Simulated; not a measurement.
# Formation energy and levels of the hydrogen on a lattice site H_P in BP (F-43m), part 2 of 2

Charge states of H_P in BP (F-43m), set against the band edges. Model: a cell of 54 host atoms with 1 P taken out and 1 H put in.

Place-levels on r2SCAN runs: charge-transition levels and formation energies with image-charge correction and potential alignment at the atomic sites; PAW set soft_1.

So far. Step 3 (Levels against the band edges, r2SCAN): Under r2SCAN the gap is 1.41 eV, (+3/+2) 0.00 (with band filling), (+2/+1) -0.27 (outside the gap) (with band filling), (+1/0) 0.32, (0/−1) 1.14 eV.

**3. Levels against the band edges, r2SCAN (continued)**

Levels between the charges placed, in eV above the valence top:

```tsv
	gap (eV)	(+3/+2)	(+2/+1)	(+1/0)	(0/−1)
r2SCAN	1.41	0.00	-0.27	0.32	1.14
```

Corrections by state:

```tsv
charge	moment (μB)	image terms and alignment (eV)	band filling (eV)	ε used	over the lowest of its charge, as the program ranks them, band filling apart (eV)
+3	1.0	0.435	-1.533	9.42	0.000
+2	0.0	0.027	-0.168	9.42	0.000
+1	1.0	-0.189	-	9.42	0.000
0	0.0	0.000	-	-	0.000
−1	1.0	0.582	-	9.42	0.000
+2	2.0	-0.116	-	9.42	0.594
0	2.0	0.000	-	-	0.202
```

The charged structures listed were also run neutral, and place-levels reads from each pair, by the potential or the spins, how wide the charge is by which they differ; that can be the carrier of either run.

```tsv
charge	rms radius (Å)	spread where it is widest against the cell (Å)	wide from (Å)	reading
+3	3.0	1.85	1.36	wide
+2	2.4	1.39	1.36	wide
+1	2.1	1.35	1.36	narrow
−1	2.8	1.69	1.36	wide
```

The neutral runs of these pairs need not share the spin of the lowest neutral state, and very wide values only mean spread over the cell.

From the program's caveats on the states, each cut to its opening words:

- charge +3 (1 μB): it parts from the run at its places by a charge that spreads by about 1.9 Å along one vector (1.4 Å or more is wide), by its potential at epsilon 9.31, taken [...]
- charge +3 (1 μB): a band-filling correction moves a carrier to the host's band edge, which changes its energy by -1.533 eV
- charge +3 (1 μB): its alignment with the host at atomic sites is doubtful: the mean over the far sites moves by -0.1937 eV from their farther parts to their nearer, more than [...]
- charge +3 (1 μB), +2 (2 μB), 0 (2 μB): filled levels lie above empty ones at the fixed electron count
- charge +3 (1 μB), +1 (1 μB), −1 (1 μB), +2 (2 μB), 0 (2 μB): flagged: stability check not made
- charge +2: it parts from the run at its places by a charge that spreads by about 1.4 Å along one vector (1.4 Å or more is wide), by its potential at epsilon 9.31, taken [...]
- charge +2: a band-filling correction moves a carrier to the host's band edge, which changes its energy by -0.168 eV
- charge +2: its alignment with the host at atomic sites is doubtful: the mean over the far sites moves by -0.3005 eV from their farther parts to their nearer, more than [...]
- charge +1 (1 μB): its alignment with the host at atomic sites is doubtful: the mean over the far sites moves by -0.1829 eV from their farther parts to their nearer, more than [...]
- charge 0: its alignment with the host at atomic sites is doubtful: the mean over the far sites moves by -0.0686 eV from their farther parts to their nearer, more than [...]
- charge 0: the far atoms show a dipole or second moment of the defect's charge, for which the correction takes or leaves out 0.122 eV: further moments aren't read, and [...]
- charge −1 (1 μB): it parts from the run at its places by a charge that spreads by about 1.7 Å along one vector (1.4 Å or more is wide), by its potential at epsilon 9.31, taken [...]
- charge −1 (1 μB): its alignment with the host at atomic sites is doubtful: the mean over the far sites moves by +0.0842 eV from their farther parts to their nearer, more than [...]
- charge +2 (2 μB): it parts from the run at its places by a charge that spreads by about 2.1 Å along one vector (1.4 Å or more is wide), by its potential at epsilon 9.31, taken [...]

Chemical potentials of the elements' reference phases, run alike. Formation energies (elemental references), with the Fermi level at the valence top and at the conduction bottom (gap 1.41 eV):

```tsv
charge	at valence top (eV)	at conduction bottom (eV)	correction included (eV)
+3	4.74	8.96	-1.10
+2	4.74	7.56	-0.14
+1	4.47	5.88	-0.19
0	4.79	4.79	0.00
−1	5.93	4.52	0.58
```

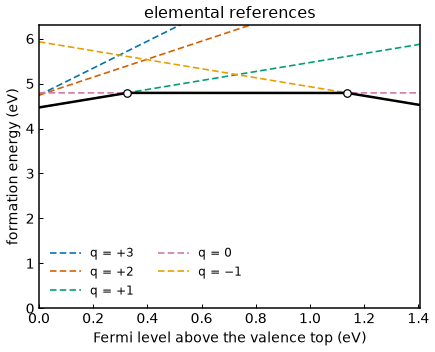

Formation energy against Fermi level; the thick line follows the lowest charge state and circles mark the transition levels.

**4. Levels against the band edges, PBEsol**

PBEsol on the same structure is run to see how far the result rests on the functional, though not on the errors that semilocal functionals share.

Input file qm1_M1.pbesol/input.yaml:

```yaml
crystal:
  checkpoint: "../qm1_M1.relax.run"
  host: checkpoint
total_charge: -1
basis:
  ecutwfc: 420
  xc_grid: 2
hamiltonian:
  xc: pbesol
  pseudopotentials: { kind: paw, paw: { folder: soft_1 }, xc_functional: pbe }
kpoints:
  mp_grid: { grid: [2, 2, 2], shift: [0.5, 0.5, 0.5] }
magnetization:
  spin_polarized: true
  initial_magnetization: 1
  spin_locking: { lock_magnetization: hard }
scf:
  occupations: { method: fermi_dirac, width: 0.01 }
  max_iter: 80
output:
  forces: true
  eigenvalues: true
  charged_corrections:
    epsilon: 9.31
    static_epsilon: 9.42
    defect_position: [0.25, 0.583333, 0.583333]
  eigenstates: { localisation: true }
  populations: true
  efg: {}
checkpoint:
  write: "../qm1_M1.pbesol.run"
  compress: false
  write_wavefunctions: false
  write_every: 100000
```

The job ended after 91 s (4 threads of Arm Neoverse V1, shared host; peak memory 2.4 GiB).

Input file levels.pbesol.yaml:

```yaml
host:
  run: host.pbesol.run
states: [qm1_M1.pbesol.run, q0.pbesol.run, qp1_M1.pbesol.run, qp2.pbesol.run, qp3_M1.pbesol.run, q0_M2.pbesol.run, qp2_M2.pbesol.run]
geometry_from:
  qm1_M1.pbesol.run: qm1_M1.relax.run
  q0.pbesol.run: q0.relax.run
  qp1_M1.pbesol.run: qp1_M1.relax.run
  qp2.pbesol.run: qp2.relax.run
  qp3_M1.pbesol.run: qp3_M1.relax.run
  q0_M2.pbesol.run: q0_M2.relax.run
  qp2_M2.pbesol.run: qp2_M2.relax.run
  host.pbesol.run: host.relax.run
chemical_potentials:
  P:
    energy: -740.035429
    dataset: "<sha256 of the dataset>"
  H:
    energy: -15.609228
    dataset: "<sha256 of the dataset>"
```

On the command line:

```console
> dft place-levels levels.pbesol.yaml -- --threads 4 --pin off --max-ram 7536MiB
```

Numbers of over 12 decimals in the logs are rounded to 6 here.

What it wrote:

```text
[...]
(+1/0) 0.114 eV above the valence edge, 1.013 eV under the conduction edge
(0/-1) 1.280 eV above the valence edge, in the conduction band
[...]
formation energy of charge +3: +4.729 eV with the Fermi level at the valence edge
formation energy of charge +2: +4.729 eV with the Fermi level at the valence edge
formation energy of charge +1: +4.579 eV with the Fermi level at the valence edge
formation energy of charge 0: +4.693 eV with the Fermi level at the valence edge
formation energy of charge -1: +5.973 eV with the Fermi level at the valence edge
  edges by pbesol, gap 1.127 eV; the host is sampled to repeats of 19.25 Å
[... the lines on each state left out ...]
```

It took 0.41 s on 4 threads.

Under PBEsol the gap is 1.13 eV, (+3/+2) 0.00 (with band filling), (+2/+1) -0.15 (outside the gap) (with band filling), (+1/0) 0.11, (0/−1) 1.28 (outside the gap) eV; the stage before (r2SCAN) gave a gap of 1.41 eV and levels within 0.21 eV of these.

**5. Cost and result**

Levels between neighbouring charges, in eV above each run's own valence top:

```tsv
	gap (eV)	(+3/+2)	(+2/+1)	(+1/0)	(0/−1)	CPU time a state at this stage (restarts are quicker than cold starts)
r2SCAN, 2×2×2 shifted mesh	1.41	0.00	-0.27	0.32	1.14	3.3 min
PBEsol on r2SCAN structures, 2×2×2 shifted mesh	1.13	0.00	-0.15	0.11	1.28	4.4 min
```

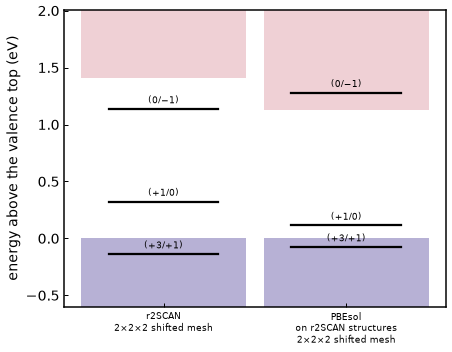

Levels between stable charges at each rung, each against its own band edges (shaded).

**6. What came out**

| Property | Result |
| --- | --- |
| gap of the host | 1.41 eV (r2SCAN) |
| level (plus 3/plus 2) | 0.00 eV above the valence top, not a change between lowest states (-1.36 eV above the valence top without the band-filling term) |
| level (plus 2/plus 1) | 0.27 eV below the valence top, not a change between lowest states (-0.44 eV above the valence top without the band-filling term) |
| level (plus 1/0) | 0.32 eV above the valence top |
| level (0/minus 1) | 1.14 eV above the valence top |
| lowest of the charges placed, just above the valence top (0.02 eV) | +1 |
| lowest of the charges placed, just below the conduction bottom (0.02 eV) | −1 |
| lowest formation energy at mid-gap of the charges run, elemental references | 4.79 eV |

What this shows: Of the charges placed (−1, 0, +1, +2 and +3), the lowest changes at 0.32 eV (+1/0) and 1.14 eV (0/−1) above the valence top, in a gap of 1.41 eV. (0/−1) lies nearer to a band edge than the share of the finite-size correction in it (0.58 eV), and that correction holds for a localised charge alone. Charges below −1 were not placed, so these runs say nothing of levels that involve them. States placed: +3 at 1 μB; +2 at 0 μB and 2 μB; +1 at 1 μB; 0 at 0 μB and 2 μB; −1 at 1 μB. Other spin states or structures, where not listed, weren't placed. The program finds carriers beyond a band edge of the host and adds a band-filling term at charge +2 (-0.17 eV) and +3 (-1.53 eV); steps to such a charge show no bound level, and a defect level inside a band would be read the same way. At charge −1 and 0 the atom put in ends up to 0.8 Å from its starting place, so the name tells the start alone and the levels can join different sites. H is taken at its element; compounds, which aren't counted here, bound the chemical potentials and would shift these formation energies. The program doubts the alignment of potentials for at least one state, a sign that the cell is small. Limits: r2SCAN makes the gap too small and tends to spread out bound carriers.

[Logs are printed without paths, hosts, clocks, repeated set-up lines and the standing remarks that a program may print on its own settings, such as how far it seeks lower states.]

[Hosts, paths, dates, database ids (printed as entryN), source tags and the programs' standing remarks are cut or masked in the printed files.]

[Where a table of states has a column of steps, it counts the stored structures, which are thinned; the runs took as many ionic steps or more.]

[A defect's name tells the site on which it was built; relaxed atoms can leave that site.]

[For some hosts the program warned that the k-mesh of the response run may be too coarse for force constants and the static dielectric constant; such warnings are not shown here.]
